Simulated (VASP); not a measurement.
# Density of states of InAs

InAs (space group F4̄3m, No. 216); a = 6.058 Å. Computed with PBE in VASP (10 × 10 × 10 k-points). Zero is the Fermi level.

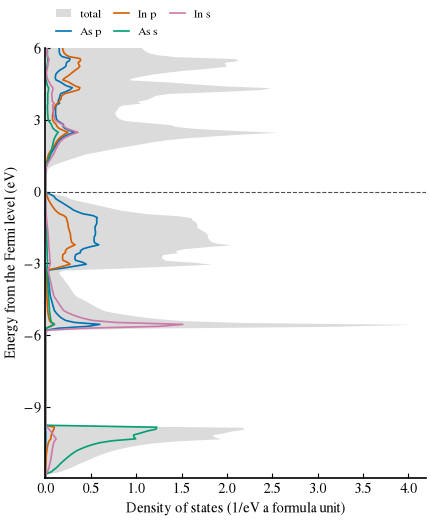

The density of states at the Fermi level is 0.00035 per eV and formula unit. That is little: over the 2 eV below, the mean is 1.1, so the Fermi level sits in a dip. The filled states reach without a break from zero down to about −5.8 eV and hold 6 electrons a formula unit. Below them, between −11.8 and −9.8 eV, lie states for 2 electrons: mainly As s (about 50 %). The run's other 10 electrons a formula unit lie deeper. The curves by orbital and the shares of the total count only what lies inside spheres round the atoms; the rest lies between them. No spin–orbit coupling is included, which for In changes the states noticeably.

Measured cost: 7.8 s on 2 MPI ranks of Intel Xeon 6975P-C (Granite Rapids), shared host (VASP, SCF and DOS, PBE, InAs, 2 atoms, k-mesh 10×10×10, cutoff 400 eV).
